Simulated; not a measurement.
**Run report: Cu, single-point calculation**

Cu (I4/mmm, 2 atoms in the cell), computed with DFT, PBE, plane waves, PAW, Ueff = 1 eV on Cu d, no spin polarisation.

The structure derives from a Materials Project entry. Figures and captions count atoms from 1; the log counts them from 0 in places.

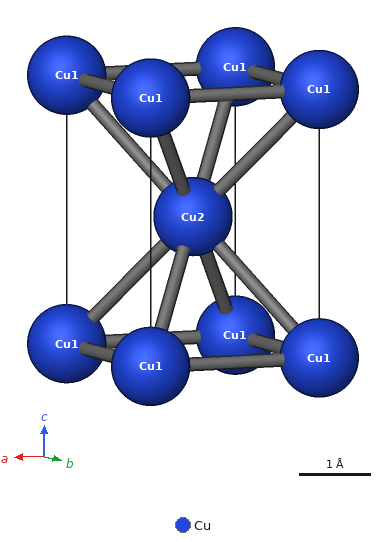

*The structure as given in the input (ball-and-stick view of the reduced cell, seen at an oblique angle; atoms are numbered from 1 in the order of the input).*

Near neighbours in the crystal (not all of them lie inside the picture): Cu has 12 Cu at 2.53 to 2.72 Å.

## Summary

```tsv
quantity	value
outcome	converged
space group (tolerance 0.01 Å)	I4/mmm (139)
electrons treated	38
free energy	−13250.1213 eV
Fermi energy	15.973 eV
gap on the k-point mesh	none (metallic)
pressure	−2.07 GPa
largest force (length of the vector)	under 0.001 eV/Å
hardware	4 threads of Arm Neoverse V1, 24 GiB of memory available, shared host
wall time	9.2 s (CPU time 36 s)
peak memory	0.54 GiB
```

## Notes

Settings chosen away from the usual ones: hamiltonian.hubbard set to {"sites": [{"species": "Cu", "l": "d", "u_eff": 1.0}], "double_counting": "fll"}; scf.algorithm set to density_mixing; scf.eigensolver.kind set to davidson.

## The input
```yaml
crystal:
  lattice:
    - [3.8482933033, 0.0, -0.0003412731]
    - [0.0, 3.8482933184, 0.0]
    - [-1.9242966978, 0.0, 1.6497834661]
  atoms:
    - { symbol: Cu, position: [0.0, 0.0, 0.0] }
    - { symbol: Cu, position: [0.5, 0.5, 0.0] }
basis:
  ecutwfc: 420
kpoints:
  mp_grid: { grid: [9, 9, 20] }
hamiltonian:
  xc: pbe
  hubbard: { sites: [{ species: Cu, l: d, u_eff: 1.0 }], double_counting: fll }
scf:
  occupations: { method: gaussian, width: 0.1 }
  algorithm: density_mixing
  eigensolver: { kind: davidson }
output:
  forces: true
  eigenvalues: true
  stress: true
```

Launched with:
```bash
dft run input.yaml --threads 4 --pin off --max-ram 8192MiB --backend cpu --events-out ev --progress --plain --runs-dir out
```

## Output
```
Cu: projections on atomic orbitals take those of the free atom [Ne] 3s2 3p6 3d10 4s1, of charge +0.00 (hamiltonian.pseudopotentials.projection_atoms); the dataset's partial waves leave at most 2.0e-6 of an orbital's norm unspanned inside its sphere
Engine: dft, aarch64-unknown-linux-gnu
Pseudopotentials: kind: paw
Pseudopotential: Cu, paw, valence charge 19, recommended cutoff 420 eV (normal), Cu.paw
Functional definition: PBE
  parameter kappa = 0.804
  parameter beta = 0.06672455060314922
  exchange = pbe_x(kappa = kappa, mu = beta*pi^2/3)
  correlation = pbe_c(beta = beta)
davidson cushion auto → off  (block headroom 4 ≥ Hubbard manifold empty extent 0; pin scf.eigensolver.cushion to override)
Crystal: 2 atoms, lattice volume = 24.430 Å³
Basis set: ecut = 420 eV, 475 PW (Γ), exchange–correlation on 54×54×36 points (8 copies of the dense FFT grid, shifted against one another)
Bands: 23, of which v1, the nominal top of the filled ones, is band 19 counted from 1 (18 counted from 0)
Symmetry: 8 space group operations
Space group: C2/m (ITA 12), of the structure as read, at distance tolerance 2.9e-5 Å
k-points: 455 of 1620
Non-local potential: Cu, projectors of the file, l = 0: 3, l = 1: 2, l = 2: 3, l = 3: 1
PAW form: soft (Blöchl's): semilocal exchange-correlation on the pseudo side does not see the compensation charge
PAW one-centre angular grid: Cu, 590 points (default); XC on 64 Gauss nodes
Initial density: superposition of atomic densities (chi_scale 0.1, normalization cell)
Initial wavefunctions: pseudopotential atomic-orbital guess
Functional: x = pbe(κ = 0.804, μ = 0.2195149727645171), c = pbe(β = 0.06672455060314922)
iter 1 solved again at ethr=2.22e-2 eV; its pass at ethr=1.00e-1 eV (dr2=8.43e0 eV) is discarded
SCF iter   1: F=—  HF=-13251.668352 eV  |F-HF|=—  |Δ(HF+E_count)|=         —  Δρ=2.34e-1  dr2=8.31e0  ethr=2.22e-2  ⟨swp⟩=2.0  Hψ=49486  notcnv=0
preconditioner: auto → none  [metal: Δε(μ)=0.002 eV  Ē_g=9.822 eV  σ=0.100 eV  W_gap=0.01  n_scr=6 (ndim 8)  ℏωp=35.2 eV  f_vac=0.000  D(μ)=0.90/eV (n_scr^D=6)  sad-step TF]
iter 2 solved again at ethr=1.47e-3 eV; its pass at ethr=2.19e-2 eV (dr2=5.58e-1 eV) is discarded
SCF iter   2: F=—  HF=-13250.883415 eV  |F-HF|=—  |Δ(HF+E_count)|=   7.85e-1  Δρ=8.54e-2  dr2=5.56e-1  ethr=1.47e-3  ⟨swp⟩=2.2  Hψ=45994  notcnv=0  defer=28
SCF iter   3: F=—  HF=-13250.180649 eV  |F-HF|=—  |Δ(HF+E_count)|=   7.03e-1  Δρ=3.00e-2  dr2=1.92e-1  ethr=1.46e-3  ⟨swp⟩=4.1  Hψ=33006  notcnv=0  defer=8
SCF iter   4: F=—  HF=-13250.113488 eV  |F-HF|=—  |Δ(HF+E_count)|=   6.72e-2  Δρ=6.63e-3  dr2=2.66e-3  ethr=5.07e-4  ⟨swp⟩=3.0  Hψ=22360  notcnv=0  defer=2
SCF iter   5: F=—  HF=-13250.122043 eV  |F-HF|=—  |Δ(HF+E_count)|=   8.56e-3  Δρ=5.60e-3  dr2=3.65e-3  ethr=6.99e-6  ⟨swp⟩=4.0  Hψ=28454  notcnv=0
SCF iter   6: F=—  HF=-13250.121328 eV  |F-HF|=—  |Δ(HF+E_count)|=   7.16e-4  Δρ=4.04e-4  dr2=1.88e-5  ethr=6.99e-6  ⟨swp⟩=3.1  Hψ=23967  notcnv=0
SCF iter   7: F=—  HF=-13250.121327 eV  |F-HF|=—  |Δ(HF+E_count)|=   5.78e-7  Δρ=3.43e-5  dr2=1.21e-7  ethr=4.95e-8  ⟨swp⟩=3.6  Hψ=25077  notcnv=0
SCF iter   8: F=-13250.121327 eV  HF=-13250.121327 eV  |F-HF|=9.72e-9  |Δ(HF+E_count)|=   2.11e-8  Δρ=6.77e-6  dr2=3.48e-9  ethr=3.18e-10  ⟨swp⟩=4.0  Hψ=29235  notcnv=0  defer=1
the search or the solves at the SCF's close seem to have found levels that the self-consistency loop had missed (the run counts 4). By its estimate they hold under 1e-12 electrons; where the run keeps them, the occupations were computed again with them
SCF 1 converged in 8 iterations: F = -13250.121327 eV  dr2 = 3.48e-9
  Residual-converged pass: ⟨swp⟩=2.9  Hψ=20308  notcnv=0  max |occ|·‖R‖ = 6.7e-6 eV (tolerance 6.7e-6 eV)  dr2=3.75e-9  dr2_onsite=8.69e-9  max |Δocc| = 3.9e-10
  greatest PAW one-centre occupation: 1.000 electrons in one spin orbital (limit 2), on the Cu atom at site 1 (counted from 0), in its partial waves of l = 0
SCF converged after 8 iterations
Free energy (F): -13250.121327 eV
Harris-Foulkes:  -13250.121327 eV  (|F-HF|=9.72e-9)
Internal energy: -13250.118257 eV  (E = F + TS)
E sigma→0 (E₀):  -13250.119792 eV
Entropy (-TS):   -0.003071 eV (-1.535 meV/atom)
Fermi energy:    15.973160 eV
--- Per-component energies (eV) ---
  E_band       = -747.870425
  E_kinetic    = 599.747618
  E_local      = -8233.021580  (includes V_loc(G=0)·N_el)
  E_nonlocal   = 783.390700
  E_hartree    = 3625.843114
  E_xc         = -178.407392
  E_vxc        = -230.184176  (∫ρ·V_xc dr)
  E_hubbard    = 0.178324  (on-site DFT+U / exact-exchange correction)
  E_vhub       = -9.461551  (the Hubbard potential's part of the band-sum identity)
  E_paw        = -3329.169743  (= ΣΔE_a)
  E_vpaw       = -910.022178  (= ΣTr[D̂ρ^β])
  E_aug_tail   = 0.000603  (compensation charges beyond the density's cutoff)
  E_ewald      = -6518.679901
  E_smearing   = -0.003071  (= −TS)
  E_closure    = -0.000000  (closes the sum)
  Σ components = -13250.121327   (vs F -13250.121327, Δ=0.00e0)
--- Forces (eV/Å), atoms counted from 1 ---
  atom   1  Cu     0.00000000    -0.00000000     0.00000000
  atom   2  Cu    -0.00000000    -0.00000000     0.00000000
  max |Σ_I F_I| component: 3.79e-29 eV/Å
--- Stress (GPa, compression-positive) ---
       -3.160699       0.000000      -0.035634
        0.000000      -3.403731       0.000000
       -0.035634       0.000000       0.364543
  P = ⅓ Tr σ = -2.0666 GPa (-20.666 kbar)
--- Band table (eV; the first three rows and the last of 455) ---
  k-point 0: bands = ["-96.3107", "-96.2981", "-53.7269", "-53.6737", "-53.6489", "-53.6357", "-53.6354", "-53.6317", "6.9074", "10.9142", "11.5559", "12.6207", "12.6209", "13.1856", "13.2240", "13.7947", "14.0102", "14.0231", "14.4027", "16.5464", "21.6662", "30.2202", "30.4300"]
  k-point 1: bands = ["-96.3103", "-96.2980", "-53.7251", "-53.6739", "-53.6508", "-53.6371", "-53.6368", "-53.6342", "7.0531", "10.9869", "11.5747", "12.6442", "12.6444", "13.1766", "13.2078", "13.7740", "13.9866", "14.0235", "14.0895", "16.9980", "21.7198", "29.3707", "29.3964"]
  k-point 2: bands = ["-96.3089", "-96.2977", "-53.7197", "-53.6745", "-53.6564", "-53.6415", "-53.6411", "-53.6407", "7.4841", "11.1885", "11.6345", "12.7159", "12.7160", "13.0394", "13.2723", "13.5165", "13.7152", "13.9154", "14.0245", "17.9844", "21.8920", "27.5120", "27.7584"]
  k-point 454: bands = ["-96.3009", "-96.3000", "-53.7255", "-53.7221", "-53.6624", "-53.6592", "-53.6419", "-53.6388", "10.7132", "10.9229", "12.4534", "12.4584", "12.9795", "13.0572", "13.4263", "13.5505", "14.0903", "14.1208", "14.3871", "15.3709", "20.9183", "21.8878", "33.2191"]
Occupation matrices written to [file]
```
